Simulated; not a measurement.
# SnO2: P on a O site, part 3 of 3

Aim: put P on a O site into a supercell of SnO2 (Pbcn host), relax it, and see where its spin, its levels and any extra charge sit.

DFT PBE, scalar-relativistic, plane waves, PAW. Earlier steps stand in the parts before.

### 5 Energy-resolved densities of the defect cell

File input.yaml:

```yaml
crystal:
  lattice:
    - [-4.735146, 5.750912, 5.247114]
    - [4.735146, -5.750912, 5.247114]
    - [4.735146, 5.750912, -5.247114]
  atoms:
    - { symbol: Sn, position: [0.6991416582, 0.1172090042, 0.0818098993] }
    - { symbol: Sn, position: [0.2052882151, 0.6214561179, 0.0863141794] }
    - { symbol: Sn, position: [0.2229868946, 0.1398341066, 0.5895645005] }
    - { symbol: Sn, position: [0.7164311964, 0.6191858487, 0.5960869965] }
    - { symbol: Sn, position: [0.5411618562, 0.1200815717, 0.410303963] }
    - { symbol: Sn, position: [0.0746366893, 0.6571614714, 0.448284725] }
    - { symbol: Sn, position: [0.0272024365, 0.1206425015, 0.912983934] }
    - { symbol: Sn, position: [0.5366609142, 0.6261427438, 0.9209712483] }
    - { symbol: Sn, position: [0.2949559428, 0.3779428447, 0.4133558844] }
    - { symbol: Sn, position: [0.8065730753, 0.8882797961, 0.4240558343] }
    - { symbol: Sn, position: [0.7786936982, 0.3798387491, 0.9015435423] }
    - { symbol: Sn, position: [0.2816473348, 0.8668421522, 0.917410411] }
    - { symbol: Sn, position: [0.4352483287, 0.3537622402, 0.0620460521] }
    - { symbol: Sn, position: [0.9614626922, 0.8796111919, 0.089298434] }
    - { symbol: Sn, position: [0.9627249641, 0.3755877035, 0.580597698] }
    - { symbol: Sn, position: [0.4752255085, 0.8796695714, 0.5861341253] }
    - { symbol: P, position: [0.7980284345, 0.453778039, 0.2029824456] }
    - { symbol: O, position: [0.3385381216, 0.8996526205, 0.1681640594] }
    - { symbol: O, position: [0.3426253625, 0.414629701, 0.6659864342] }
    - { symbol: O, position: [0.8348155807, 0.8904969385, 0.6577219817] }
    - { symbol: O, position: [0.9033202567, 0.0742199419, 0.0655293605] }
    - { symbol: O, position: [0.4100113972, 0.5780450996, 0.0731200055] }
    - { symbol: O, position: [0.4145019475, 0.0758993617, 0.5608365377] }
    - { symbol: O, position: [0.9271996986, 0.5930372244, 0.5887118861] }
    - { symbol: O, position: [0.7387084963, 0.1614469838, 0.3321159136] }
    - { symbol: O, position: [0.250591444, 0.6793888697, 0.3399897569] }
    - { symbol: O, position: [0.2192295158, 0.1638708715, 0.8224555844] }
    - { symbol: O, position: [0.7343631964, 0.6704055416, 0.8393895654] }
    - { symbol: O, position: [0.5166995386, 0.3430828314, 0.4311228755] }
    - { symbol: O, position: [0.0305937663, 0.8655566487, 0.4475008529] }
    - { symbol: O, position: [0.0040244546, 0.3490915032, 0.9524078671] }
    - { symbol: O, position: [0.5092696528, 0.8414488851, 0.9343384824] }
    - { symbol: O, position: [0.4683039224, 0.1428678649, 0.0600205478] }
    - { symbol: O, position: [0.9901894325, 0.6587271181, 0.0554337263] }
    - { symbol: O, position: [0.9954079061, 0.1659233876, 0.574249099] }
    - { symbol: O, position: [0.497141595, 0.6506670241, 0.5483749159] }
    - { symbol: O, position: [0.2560727185, 0.3259102097, 0.1638762791] }
    - { symbol: O, position: [0.7639872357, 0.8163426752, 0.1683385585] }
    - { symbol: O, position: [0.7630476782, 0.3300373415, 0.6612383442] }
    - { symbol: O, position: [0.285891983, 0.8443733938, 0.6846521012] }
    - { symbol: O, position: [0.097427773, 0.4293676791, 0.4378340375] }
    - { symbol: O, position: [0.5992264404, 0.9218896941, 0.4339118244] }
    - { symbol: O, position: [0.5546552055, 0.3966645124, 0.9010447013] }
    - { symbol: O, position: [0.0855330134, 0.9229755791, 0.935527922] }
    - { symbol: O, position: [0.1639648719, 0.1014993461, 0.3338240049] }
    - { symbol: O, position: [0.6840136658, 0.5560357096, 0.2965829447] }
    - { symbol: O, position: [0.6683926715, 0.0981552673, 0.832431399] }
    - { symbol: O, position: [0.1638807059, 0.5881763531, 0.832431956] }
magnetization:
  spin_polarized: true
basis:
  ecutwfc: 420
  fft_grid_basis: typed
kpoints:
  mp_grid: { grid: [2, 2, 2] }
hamiltonian:
  xc: pbe
  pseudopotentials: { kind: paw }
scf:
  occupations: { method: gaussian, width: 0.05 }
  n_extra_bands: 18
output:
  forces: true
  stress: false
  eigenvalues: true
  bader: false
  write_density: false
  volumetric_format: npy
  populations: true
  band_densities:
    - { e_range: [-0.25, 0.25] }
    - { e_range: [-1.2, 0.0] }
    - { e_range: [0.0, 1.2] }
    - { e_range: [-2.19, -2.06] }
    - { e_range: [-2.61, -2.47] }
  dos:
    e_range: [-30, 8]
    de: 0.02
    method: { smearing: { sigma: 0.03, scheme: gaussian } }
    projected: { site_lists: { O: [O], P: [P], Sn: [Sn] } }
checkpoint:
  read: start.run
  write: ck
  compress: false
  write_wavefunctions: false
  write_every: 100000
```

On the command line:

```
dft run input.yaml --threads 4 --pin off --max-ram 10240MiB --backend cpu --events-out ev --progress --plain --runs-dir out
```

The log of the run, shortened:

```text
Warning: checkpoint.read: spin seed differs: saved 4df394908da6…, current 083a080d8c0e…; the loaded state replaces the seed-built initial guess (but the starting_ns of a DFT+U solve that opens without the state's occupation matrices), so the run may converge into the producing seed's [...]
Warning: RAYON_NUM_THREADS=4 ignored (pool sized by the plan → 4); use --threads N
scf.n_extra_bands = 18 over 208 filled bands (N_el = 415.0): the run solves 226 bands
[...]
Pseudopotentials: kind: paw
Pseudopotential: Sn, paw, valence charge 14, recommended cutoff 420 eV (normal), Sn.paw
[...]
    45      O      6.6935     0.0000
    46      O      6.8033     0.0000
    47      O      6.7989     0.0000
  spilling = 0.005214 (of n_electrons = 415.000000)
--- Band densities, each state counted as filled ---
  window                                       electrons  max residual (eV)  cut levels
  e_range: [-0.25, 0.25]             1.000000 + 1.000000             1.3e-6           0
  e_range: [-1.2, 0]                 0.375000 + 0.375000             1.3e-6           0
  e_range: [0, 1.2]                  2.375000 + 2.375000             1.3e-6           0
  e_range: [-2.19, -2.06]            1.000000 + 1.000000             6.6e-7           0
  e_range: [-2.61, -2.47]            1.000000 + 1.000000             6.9e-7           0
```

Run time: 7.4 min. Hardware: 4 threads of Arm Neoverse N1, shared host; peak memory 3.8 GiB.

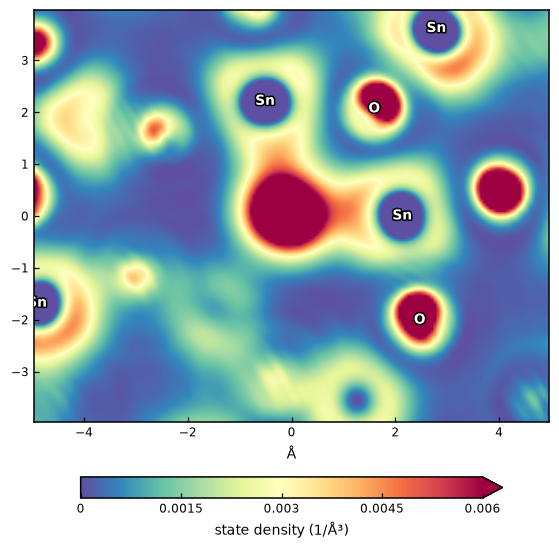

Density of the Kohn–Sham states between −0.25 and +0.25 eV from the Fermi level, scaled to one electron: a map on a plane through the defect site (centre) and two of its neighbours.

> Describe this state.

The state is spread through the supercell, as for a shallow or band-like state: about 35 % lies on the atoms within 3.2 Å of the site, which are 30 % of all atoms.
Its character is Sn 5s (35 %), O 2p (30 %) and O 2s (20 %).
The perfect supercell's gap is 1.4 eV at this level.

### 6 The defect with charge -1

input.yaml, as its differences from that of step 5:

```diff
@@ -6,3 +6,3 @@
   atoms:
-    - { symbol: Sn, position: [0.6991416582, 0.1172090042, 0.0818098993] }
+    - { symbol: Sn, position: [0.6991416582, 0.1172090042, 0.0818098993], spin: 0.2 }
     - { symbol: Sn, position: [0.2052882151, 0.6214561179, 0.0863141794] }
@@ -11,3 +11,3 @@
     - { symbol: Sn, position: [0.5411618562, 0.1200815717, 0.410303963] }
-    - { symbol: Sn, position: [0.0746366893, 0.6571614714, 0.448284725] }
+    - { symbol: Sn, position: [0.0746366893, 0.6571614714, 0.448284725], spin: 0.2 }
     - { symbol: Sn, position: [0.0272024365, 0.1206425015, 0.912983934] }
@@ -16,3 +16,3 @@
     - { symbol: Sn, position: [0.8065730753, 0.8882797961, 0.4240558343] }
-    - { symbol: Sn, position: [0.7786936982, 0.3798387491, 0.9015435423] }
+    - { symbol: Sn, position: [0.7786936982, 0.3798387491, 0.9015435423], spin: 0.2 }
     - { symbol: Sn, position: [0.2816473348, 0.8668421522, 0.917410411] }
@@ -22,3 +22,3 @@
     - { symbol: Sn, position: [0.4752255085, 0.8796695714, 0.5861341253] }
-    - { symbol: P, position: [0.7980284345, 0.453778039, 0.2029824456] }
+    - { symbol: P, position: [0.7980284345, 0.453778039, 0.2029824456], spin: 0.2 }
     - { symbol: O, position: [0.3385381216, 0.8996526205, 0.1681640594] }
@@ -56,2 +56,3 @@
   spin_polarized: true
+total_charge: -1
 basis:
@@ -66,3 +67,2 @@
   occupations: { method: gaussian, width: 0.05 }
-  n_extra_bands: 18
 output:
@@ -71,22 +71,5 @@
   eigenvalues: true
-  bader: false
-  write_density: false
+  bader: true
+  write_density: true
   volumetric_format: npy
   populations: true
-  band_densities:
-    - { e_range: [-0.25, 0.25] }
-    - { e_range: [-1.2, 0.0] }
-    - { e_range: [0.0, 1.2] }
-    - { e_range: [-2.19, -2.06] }
-    - { e_range: [-2.61, -2.47] }
-  dos:
-    e_range: [-30, 8]
-    de: 0.02
-    method: { smearing: { sigma: 0.03, scheme: gaussian } }
-    projected: { site_lists: { O: [O], P: [P], Sn: [Sn] } }
-checkpoint:
-  read: start.run
-  write: ck
-  compress: false
-  write_wavefunctions: false
-  write_every: 100000
```

On the command line:

```
dft run input.yaml --threads 4 --pin off --max-ram 10240MiB --backend cpu --events-out ev --progress --plain --runs-dir out
```

The log of the run, shortened:

```text
Warning: RAYON_NUM_THREADS=4 ignored (pool sized by the plan → 4); use --threads N
[...]
[... 5 set-up lines as earlier in the session ...]
[...]
Crystal: 48 atoms, lattice volume = 571.545 Å³
Basis set: ecut = 420 eV, 11169 PW (Γ), exchange–correlation on 128×128×128 points (8 copies of the dense FFT grid, shifted against one another)
[...]
WARN: the starting moments were not kept: the SCF closed with an absolute magnetisation of 3.2e-5 μB, where they sum to 0.8 μB in size (4 sites). That is at most 0.1 of that sum. Measured as dr2_m measures the in/out step, that magnetisation stands 4.7e-11 eV from none, at or under the [...]
    34      O     -1.2631     0.0077     0.0000
    35      O     -1.2568     0.0072     0.0000
    36      O     -1.2556     0.0075     0.0000
    37      O     -1.2573     0.0074     0.0000
    38      O     -1.2603     0.0079     0.0000
    39      O     -1.2561     0.0085     0.0000
    40      O     -1.2647     0.0072     0.0000
    41      O     -1.2508     0.0075     0.0000
    42      O     -1.2579     0.0066     0.0000
    43      O     -1.2581     0.0072     0.0000
    44      O     -1.2621     0.0075     0.0000
    45      O     -1.3555     0.0002     0.0000
    46      O     -1.2541     0.0066     0.0000
    47      O     -1.2523     0.0074     0.0000
  estimated error of the sums over rays = 6.2e-4 e
```

Wall time 5.7 min (4 threads of Arm Neoverse N1, shared host); peak memory 3.8 GiB.

### 7 What came out

What follows sums up all 3 parts.

```
                                quantity                                    value
gap of the perfect supercell on its mesh                                  1.38 eV
                          neutral defect  moment 0.00 μB, largest force 0.01 eV/Å
                               charge -1  moment 0.00 μB, largest force 0.22 eV/Å
```

**Reading.** The state is spread through the supercell, as for a shallow or band-like state: about 35 % lies on the atoms within 3.2 Å of the site, which are 30 % of all atoms. Its character is Sn 5s (35 %), O 2p (30 %) and O 2s (20 %). The supercell is small: defect states overlap with their copies. A semilocal functional narrows the host's gap and tends to spread defect states.

Spin-orbit coupling is left out, though the cell holds Sn; it can move the gap.
